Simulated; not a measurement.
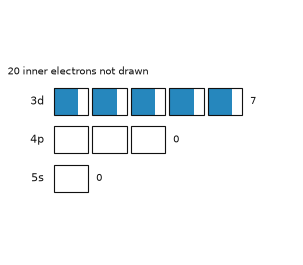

The outer shells as the input fills them: a box for each of the 2l + 1 orbitals, shaded by the share of the shell that is filled, with the electron count at the right.

## Co: atomic calculation

Atomic cobalt (Co) in the configuration [Ar] 3d7 4s2 (3d3/2: 4, 3d5/2: 3). Computed at this level: Dirac Kohn-Sham, PBE, spin-unpolarised, spherical densities, point nucleus (the in-house radial solver).

### Input
```
Z 27
configuration [Ar] 3d7 4s2 4p0 5s0
relativity Dirac
functional pbe,pbe
spin unpolarised
j_filling energy
nucleus point
c 137.035999084
```

Energies in input and log are in hartree, lengths in bohr.

### Output
```
1s1/2   1   2.0000        -278.97429311
2s1/2   1   2.0000         -33.02480008
2p1/2   1   2.0000         -28.64725804
2p3/2   1   4.0000         -28.10253322
3s1/2   1   2.0000          -3.76117202
3p1/2   1   2.0000          -2.45605106
3p3/2   1   4.0000          -2.38795927
3d3/2   1   4.0000          -0.30481553
3d5/2   1   3.0000          -0.29775842
4s1/2   1   2.0000          -0.20092524
4p1/2   1   0.0000          -0.04807253
4p3/2   1   0.0000          -0.04633024
5s1/2   1   0.0000          -0.00185502
Etot -1393.1874131151503
Ekin 1414.1327523415544
Encl -3340.642308678487
Eh 592.6785142782699
Exc -59.356371056487475
err 5.381174937725553e-09
it 14
```

### Orbitals

```
orbital  occupation  energy (eV)  ⟨r⟩ (bohr)  outer maximum (bohr)
     1s           2      −7591.3     0.05619                0.0368
     2s           2     −898.651      0.2553                 0.213
  2p1/2           2     −779.532      0.2228                 0.170
  2p3/2           4     −764.709      0.2259                 0.173
     3s           2     −102.347      0.7736                 0.669
  3p1/2           2      −66.833      0.8096                 0.673
  3p3/2           4      −64.980      0.8193                 0.681
  3d3/2           4       −8.294       1.068                 0.667
  3d5/2           3       −8.102       1.075                 0.669
     4s           2       −5.467       2.894                  2.32
  4p1/2           0       −1.308       4.381                  3.22
  4p3/2           0       −1.261       4.444                  3.26
```

### Slater integrals of the outer shells (hartree)

```tsv
integral	value
F0(4s1/2,4s1/2)	0.3131
F0(4s1/2,3d5/2)	0.4005
G2(4s1/2,3d5/2)	0.0489
F0(4s1/2,3d3/2)	0.4008
G2(4s1/2,3d3/2)	0.0482
F0(4s1/2,3p3/2)	0.4106
G1(4s1/2,3p3/2)	0.0206
F0(4s1/2,4p1/2)	0.2460
```

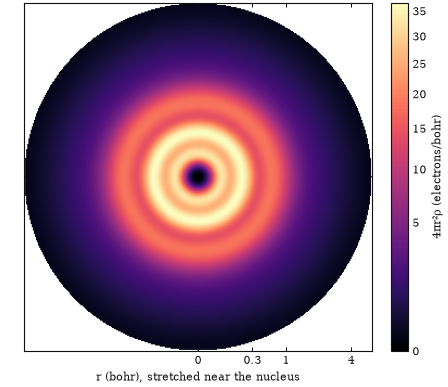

The radial density 4πr²ρ as a disc about the nucleus, with the radius drawn as r to the power 0.4. There are 3 maxima, at r = 0.0390, 0.178 and 0.657 bohr, parted by minima at 0.0854 and 0.420 bohr, inside which lie 2.1 and 10.7 electrons. The configuration has 4 principal shells, so not every shell has a maximum of its own.

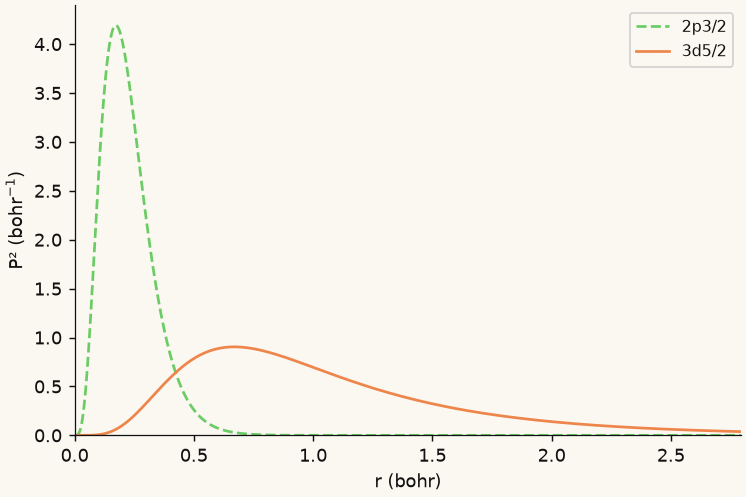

The radial probability densities P² (large components) of 3d5/2 and 2p3/2. 2p3/2: outer maximum at 0.173 bohr, ⟨r⟩ = 0.226 bohr, 0 nodes, eigenvalue −764.7 eV; 3d5/2: outer maximum at 0.669 bohr, ⟨r⟩ = 1.07 bohr, 0 nodes, eigenvalue −8.10 eV.

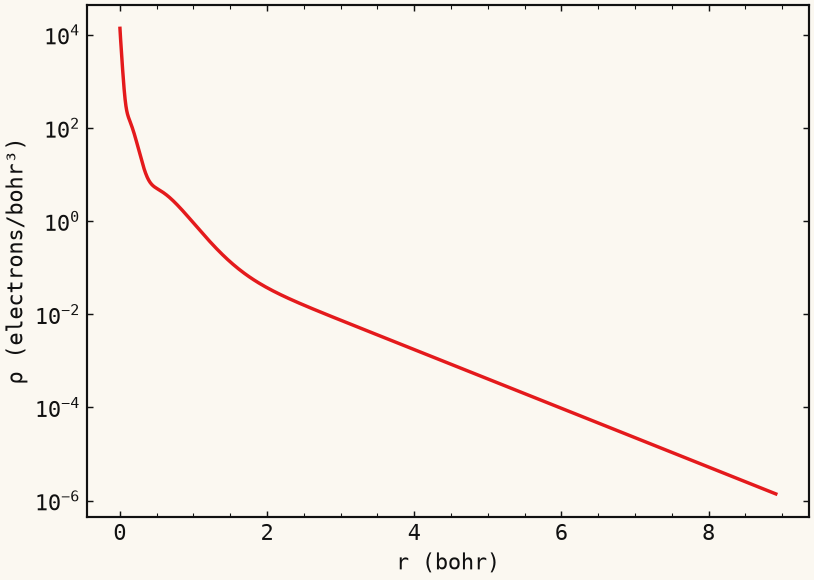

The electron density ρ(r) on a logarithmic scale. The density falls from 14000 electrons/bohr³ at the inner end (r = 0.0019 bohr) to 0.001 at r = 4.38 bohr, a common measure of the size of an atom or ion. The highest occupied orbital, 4s (⟨r⟩ = 2.89 bohr, −5.47 eV), is also the most diffuse and sets the fall-off far out: over the last part drawn ln ρ falls by 1.5 per bohr, against 2√(−2ε) = 1.3 for the pure exponential. The steps in the slope mark the shells; the radial density has its minima at 0.085 and 0.42 bohr.

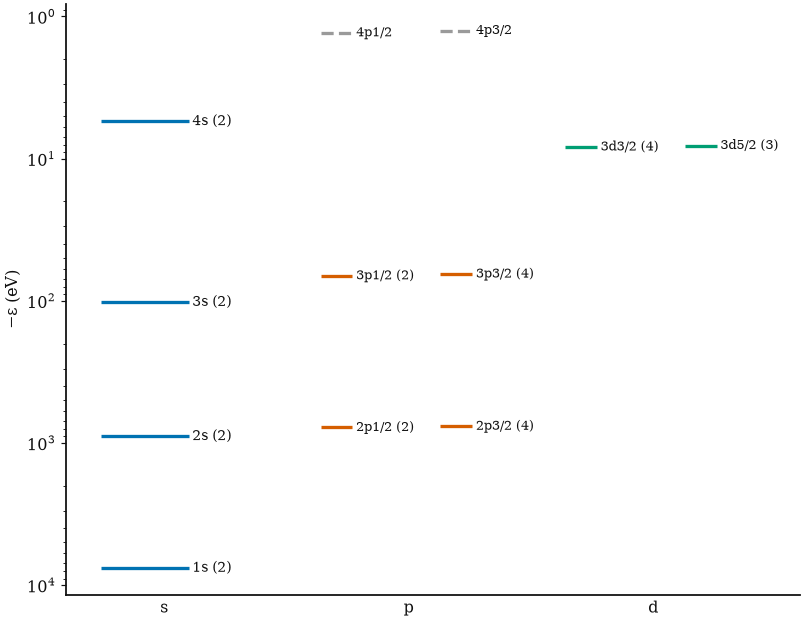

The occupied levels and a few empty ones, on a logarithmic scale of binding energy, are drawn by angular momentum (occupations in brackets, the lower j at the left of each column, empty levels dashed). The highest occupied level is 4s at −5.47 eV. The highest 6 occupied levels, from the top down, are 4s (−5.47 eV), 3d5/2 (−8.10 eV), 3d3/2 (−8.29 eV), 3p3/2 (−65.0 eV), 3p1/2 (−66.8 eV), 3s (−102.3 eV). The lowest empty level drawn is 4p1/2 at −1.31 eV. Spin-orbit splittings: 4p 0.0474 eV, 3d 0.192 eV, 3p 1.85 eV, 2p 14.8 eV. The open 3d shell lies under a filled one.

### Key numbers

```tsv
quantity	value
outcome	converged
total energy	−1393.1874 hartree
kinetic energy	1414.1328 hartree
electron–nucleus energy	−3340.6423 hartree
Hartree energy	592.678514 hartree
exchange–correlation energy	−59.356371 hartree
radius at density 0.001 e/bohr³	4.38 bohr
SCF iterations	14
hardware	1 CPU thread, shared host
```

Timing: the run behind this took 0.12 s on one thread (processor not recorded).
